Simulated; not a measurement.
# C10H18ClHfN: one molecule under many settings

Aim: run C10H18ClHfN under a spread of inputs, and see what each costs and gives.

Computed with an electronic-structure code, Gaussian basis. Level: the settings change from run to run.

1 further run of the same task is left out (for a known fault of the program).

## 1. The molecule

The structure was relaxed beforehand with PBE0-D4 in a triple-zeta def2 set. Hf takes a core potential in def2 sets; no spin-orbit term is included.

31 atoms, charge 0, spin multiplicity 1.

Atoms are counted from 1 here; the program's logs count them from 0.

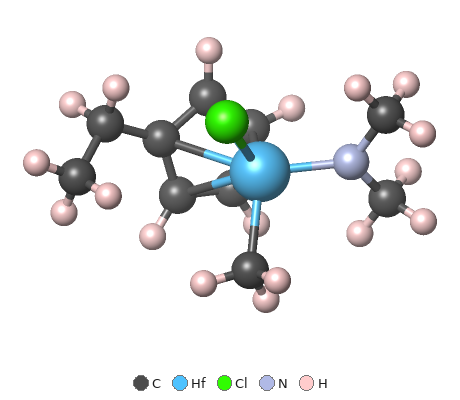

The geometry (carbon dark grey, hafnium blue, chlorine green, nitrogen light blue, hydrogen pink).

## 2. r2SCAN0/def2-TZVP

Options: multiplicity 3, restricted open-shell orbitals.

Contents of in.yaml:

```yaml
crystal:
  periodic: [false, false, false]
  atoms:
    - {symbol: C, position_ang: [-3.190796, 0.703817, 1.839305]}
    - {symbol: C, position_ang: [-1.877797, 1.381107, 2.193344]}
    - {symbol: C, position_ang: [-0.907983, 1.489268, 1.058008]}
    - {symbol: C, position_ang: [0.499709, 1.601046, 1.182883]}
    - {symbol: C, position_ang: [1.062809, 1.754441, -0.105061]}
    - {symbol: C, position_ang: [0.009338, 1.693274, -1.036811]}
    - {symbol: C, position_ang: [-1.201135, 1.527049, -0.320262]}
    - {symbol: Hf, position_ang: [0.199539, -0.581305, -0.012858]}
    - {symbol: C, position_ang: [-1.285875, -1.391010, -1.474056]}
    - {symbol: Cl, position_ang: [-0.188388, -1.778439, 2.013348]}
    - {symbol: N, position_ang: [1.951036, -1.276460, -0.764638]}
    - {symbol: C, position_ang: [2.324241, -1.007115, -2.130718]}
    - {symbol: C, position_ang: [3.018743, -1.892842, -0.016106]}
    - {symbol: H, position_ang: [-3.848880, 0.664200, 2.709277]}
    - {symbol: H, position_ang: [-3.026343, -0.321686, 1.499897]}
    - {symbol: H, position_ang: [-3.721873, 1.241671, 1.050434]}
    - {symbol: H, position_ang: [-2.079845, 2.392429, 2.566512]}
    - {symbol: H, position_ang: [-1.397431, 0.844701, 3.016408]}
    - {symbol: H, position_ang: [1.045700, 1.584851, 2.116387]}
    - {symbol: H, position_ang: [2.112445, 1.868625, -0.332299]}
    - {symbol: H, position_ang: [0.102015, 1.757746, -2.111770]}
    - {symbol: H, position_ang: [-2.180674, 1.439500, -0.764796]}
    - {symbol: H, position_ang: [-1.114538, -2.471997, -1.557526]}
    - {symbol: H, position_ang: [-2.324830, -1.245544, -1.159563]}
    - {symbol: H, position_ang: [-1.194511, -0.969596, -2.481510]}
    - {symbol: H, position_ang: [3.200993, -0.344234, -2.195403]}
    - {symbol: H, position_ang: [1.504637, -0.529964, -2.677668]}
    - {symbol: H, position_ang: [2.569689, -1.933457, -2.669010]}
    - {symbol: H, position_ang: [3.917043, -1.257330, 0.012718]}
    - {symbol: H, position_ang: [2.710594, -2.089030, 1.013483]}
    - {symbol: H, position_ang: [3.312367, -2.853750, -0.461989]}
basis:
  gaussian: {orbitals: def2-TZVP}
magnetization: {spin_polarized: false, initial_magnetization: 2}
hamiltonian: {xc: {name: r2SCAN0}}
output: {forces: true}
```

On the command line:

```console
dft run in.yaml --threads 11 --pin off --events-out ev --progress --plain --max-ram 120832MiB --backend cuda --devices 0, --max-vram 75GiB
```

Log (excerpt; [...] marks lines left out):

```text
Functional definition: r2SCAN0
  name "r2SCAN0"
  cite "Bursch, Neugebauer, Ehlert & Grimme, J. Chem. Phys. 156, 134105 (2022) doi:10.1063/5.0086040"
  cite "Furness, Kaplan, Ning, Perdew & Sun, J. Phys. Chem. Lett. 11, 8208 (2020) doi:10.1021/acs.jpclett.0c02405"
  cite "Furness, Kaplan, Ning, Perdew & Sun, J. Phys. Chem. Lett. 11, 9248 (2020) doi:10.1021/acs.jpclett.0c03077"
  parent r2scan
[...]
3408 factors; their error is unknown
[...]
mean field -25978.36634935 eV, -954.6873545694 hartree, gradient 3.5e-6 eV, S^2 2.000000; 8 other end points of the search recorded, 0 dependent functions left out
[...]
reference -25978.36636717 eV, -954.6873552243 hartree; 58, 56 occupied and 468, 470 virtual orbitals, 3408 factors
Total energy: -25978.36636717 eV, -954.6873552243 hartree
Atom 0 at    -3.190796     0.703817     1.839305 Å, force    -0.108036    -0.058357    -0.038916 eV/Å
Atom 1 at    -1.877797     1.381107     2.193344 Å, force     0.089282     0.016383     0.047029 eV/Å
Atom 2 at    -0.907983     1.489268     1.058008 Å, force     0.590054    -0.148892     0.500267 eV/Å
Atom 3 at     0.499709     1.601046     1.182883 Å, force     0.014368     0.250329     0.074118 eV/Å
Atom 4 at     1.062809     1.754441    -0.105061 Å, force     0.275057    -0.209454     0.461765 eV/Å
Atom 5 at     0.009338     1.693274    -1.036811 Å, force    -0.120964     0.080183    -0.818550 eV/Å
[...]
Atom 15 at    -3.721873     1.241671     1.050434 Å, force     0.079137    -0.068235     0.108913 eV/Å
Atom 16 at    -2.079845     2.392429     2.566512 Å, force     0.008957    -0.098350    -0.047657 eV/Å
Atom 17 at    -1.397431     0.844701     3.016408 Å, force    -0.046788     0.073064    -0.125450 eV/Å
Atom 18 at     1.045700     1.584851     2.116387 Å, force    -0.087624    -0.007719    -0.129990 eV/Å
Atom 19 at     2.112445     1.868625    -0.332299 Å, force    -0.105336     0.107463     0.057071 eV/Å
Atom 20 at     0.102015     1.757746    -2.111770 Å, force    -0.030174     0.142170     0.187555 eV/Å
Atom 21 at    -2.180674     1.439500    -0.764796 Å, force     0.150514     0.007299     0.060113 eV/Å
Atom 22 at    -1.114538    -2.471997    -1.557526 Å, force    -0.100070    -0.023735    -0.037751 eV/Å
Atom 23 at    -2.324830    -1.245544    -1.159563 Å, force     0.055953    -0.154657    -0.009629 eV/Å
Atom 24 at    -1.194511    -0.969596    -2.481510 Å, force    -0.097521    -0.094932     0.104180 eV/Å
Atom 25 at     3.200993    -0.344234    -2.195403 Å, force    -0.135559    -0.256646     0.240706 eV/Å
Atom 26 at     1.504637    -0.529964    -2.677668 Å, force     0.157931    -0.136405     0.387932 eV/Å
Atom 27 at     2.569689    -1.933457    -2.669010 Å, force     0.167011     0.041083     0.200808 eV/Å
Atom 28 at     3.917043    -1.257330     0.012718 Å, force    -0.245999    -0.046099    -0.191978 eV/Å
Atom 29 at     2.710594    -2.089030     1.013483 Å, force    -0.066461     0.125730    -0.270189 eV/Å
Atom 30 at     3.312367    -2.853750    -0.461989 Å, force    -0.037855     0.224027    -0.079084 eV/Å
Dipole moment:     1.115446     0.099294    -0.562037 e Å
```

It took 15 s on 1 × H100 with 11 threads of AMD EPYC 7R13, shared host.

Largest force 5.404 eV/Å, dipole 6.02 D.

## 3. CCSD/def2-TZVP

Options: relativity set to none.

Changes to in.yaml since step 2:

```diff
@@ -36,4 +36,3 @@
   gaussian: {orbitals: def2-TZVP}
-magnetization: {spin_polarized: false, initial_magnetization: 2}
-hamiltonian: {xc: {name: r2SCAN0}}
-output: {forces: true}
+hamiltonian: {xc: {name: HF}, pseudopotentials: {relativity: none}}
+correlation: {method: ccsd}
```

Same command.

Log (excerpt; [...] marks lines left out):

```text
Functional definition: HF
  name "HF"
  cite "Fock, Z. Phys. 61, 126 (1930) doi:10.1007/BF01340294"
  parent pbe
[...]
3644 factors; integrals over basis functions are off by at most 1.3e-3 eV
[...]
mean field -25875.13249755 eV, -950.8935804901 hartree, gradient 2.4e-6 eV, S^2 0.000000; 0 other end points of the search recorded, 0 dependent functions left out
16 core orbitals not correlated: weight in the atoms' cores, before any rotation towards them, 1.000 or more for the frozen orbitals, at most 0.000 for the correlated occupied ones
reference -25875.13249755 eV, -950.8935804901 hartree; 41, 41 occupied and 469, 469 virtual orbitals, 3644 factors
second order -64.35950490 eV of doubles, -0.00000000 eV of singles
cycle   1  -64.55493674 eV  change   -2.0e-1 eV  update   1.9e-1
[...]
cycle  10  -66.54578390 eV  change   -3.6e-5 eV  update   5.1e-5
Total energy: -25941.67828145 eV, -953.3390929420 hartree
```

Run time: 25 s. Hardware: 1 × H100 with 11 threads of AMD EPYC 7R13, shared host.

T1 0.012.

## 4. PBE-QIDH/x2c-TZVPPall

Set apart from the defaults: the search for lower states set to light.

Changes to in.yaml since step 3:

```diff
@@ -35,4 +35,5 @@
 basis:
-  gaussian: {orbitals: def2-TZVP}
-hamiltonian: {xc: {name: HF}, pseudopotentials: {relativity: none}}
-correlation: {method: ccsd}
+  gaussian: {orbitals: x2c-TZVPPall}
+hamiltonian: {xc: {name: PBE-QIDH}}
+scf: {lower_state_search: light}
+output: {forces: true}
```

Launched as before.

Log (excerpt; [...] marks lines left out):

```text
Functional definition: PBE-QIDH
  name "PBE-QIDH"
  cite "Brémond, Sancho-García, Pérez-Jiménez & Adamo, J. Chem. Phys. 141, 031101 (2014) doi:10.1063/1.4890314"
  cite "Perdew, Burke & Ernzerhof, Phys. Rev. Lett. 77, 3865 (1996) doi:10.1103/PhysRevLett.77.3865"
[...]
4524 factors; integrals over basis functions are off by at most 1.5e-3 eV
[...]
mean field -434985.53533414 eV, -15985.4235797442 hartree, gradient 6.1e-6 eV, S^2 0.000000; 0 other end points of the search recorded, 0 dependent functions left out
39 core orbitals not correlated: weight in the atoms' cores, before any rotation towards them, 1.000 or more for the frozen orbitals, at most 0.000 for the correlated occupied ones
reference -434985.53535747 eV, -15985.4235806013 hartree; 48, 48 occupied and 645, 645 virtual orbitals, 4524 factors
second order -80.42701905 eV of doubles, -0.00000000 eV of singles
[...]
Atom 21 at    -2.180674     1.439500    -0.764796 Å, force     0.151883     0.002214     0.071782 eV/Å
Atom 22 at    -1.114538    -2.471997    -1.557526 Å, force    -0.019168     0.171863     0.022312 eV/Å
Atom 23 at    -2.324830    -1.245544    -1.159563 Å, force     0.165933    -0.013255    -0.028699 eV/Å
Atom 24 at    -1.194511    -0.969596    -2.481510 Å, force     0.008674    -0.050301     0.161017 eV/Å
Atom 25 at     3.200993    -0.344234    -2.195403 Å, force    -0.156955    -0.118488     0.036762 eV/Å
Atom 26 at     1.504637    -0.529964    -2.677668 Å, force     0.113226    -0.074224     0.112377 eV/Å
Atom 27 at     2.569689    -1.933457    -2.669010 Å, force    -0.043683     0.156129     0.119025 eV/Å
Atom 28 at     3.917043    -1.257330     0.012718 Å, force    -0.180969    -0.101383    -0.019788 eV/Å
Atom 29 at     2.710594    -2.089030     1.013483 Å, force     0.029164     0.045314    -0.179312 eV/Å
Atom 30 at     3.312367    -2.853750    -0.461989 Å, force    -0.065792     0.181420     0.061916 eV/Å
Dipole moment:     0.261372     0.452900    -0.225445 e Å
```

Run time: 14 s. Hardware: 1 × H100 with 11 threads of AMD EPYC 7R13, shared host; peak host memory 9.8 GiB.

Largest force 0.540 eV/Å, dipole 2.74 D.

## 5. BHLYP/def2-mTZVP

Options: unrestricted orbitals.

Changes to in.yaml since step 4:

```diff
@@ -35,5 +35,5 @@
 basis:
-  gaussian: {orbitals: x2c-TZVPPall}
-hamiltonian: {xc: {name: PBE-QIDH}}
-scf: {lower_state_search: light}
+  gaussian: {orbitals: def2-mTZVP}
+magnetization: {spin_polarized: true, initial_magnetization: 0}
+hamiltonian: {xc: {name: BHLYP}}
 output: {forces: true}
```

Same command.

Log (excerpt; [...] marks lines left out):

```text
Functional definition: BHLYP
  name "BHLYP"
  cite "Becke, J. Chem. Phys. 98, 1372 (1993) doi:10.1063/1.464304"
  cite "Becke, Phys. Rev. A 38, 3098 (1988) doi:10.1103/PhysRevA.38.3098"
  cite "Lee, Yang & Parr, Phys. Rev. B 37, 785 (1988) doi:10.1103/PhysRevB.37.785"
[...]
3150 factors; integrals over basis functions are off by at most 1.2e-3 eV
[...]
mean field -25979.45964041 eV, -954.7275322747 hartree, gradient 4.2e-5 eV, S^2 0.000000; 0 other end points of the search recorded, 0 dependent functions left out
[...]
reference -25979.45994755 eV, -954.7275435619 hartree; 57, 57 occupied and 264, 264 virtual orbitals, 3150 factors
Total energy: -25979.45994755 eV, -954.7275435619 hartree
Atom 0 at    -3.190796     0.703817     1.839305 Å, force    -0.202659    -0.116059    -0.045710 eV/Å
[...]
Atom 21 at    -2.180674     1.439500    -0.764796 Å, force     0.323165     0.046653     0.137288 eV/Å
Atom 22 at    -1.114538    -2.471997    -1.557526 Å, force    -0.106501     0.273945    -0.028771 eV/Å
Atom 23 at    -2.324830    -1.245544    -1.159563 Å, force     0.253953    -0.074062    -0.119818 eV/Å
Atom 24 at    -1.194511    -0.969596    -2.481510 Å, force    -0.047617    -0.132568     0.239193 eV/Å
Atom 25 at     3.200993    -0.344234    -2.195403 Å, force    -0.252259    -0.186648     0.006079 eV/Å
Atom 26 at     1.504637    -0.529964    -2.677668 Å, force     0.269505    -0.143461     0.128684 eV/Å
Atom 27 at     2.569689    -1.933457    -2.669010 Å, force    -0.064238     0.279170     0.144040 eV/Å
Atom 28 at     3.917043    -1.257330     0.012718 Å, force    -0.252448    -0.188853     0.003623 eV/Å
Atom 29 at     2.710594    -2.089030     1.013483 Å, force     0.127280     0.043992    -0.306321 eV/Å
Atom 30 at     3.312367    -2.853750    -0.461989 Å, force    -0.074260     0.274292     0.144099 eV/Å
Dipole moment:     0.257616     0.475761    -0.244531 e Å
```

It took 2.5 s on 1 × H100 with 11 threads of AMD EPYC 7R13, shared host.

Largest force 0.424 eV/Å, dipole 2.85 D, ⟨S²⟩ 0.000.

(Part 1 of 2 ends here.)
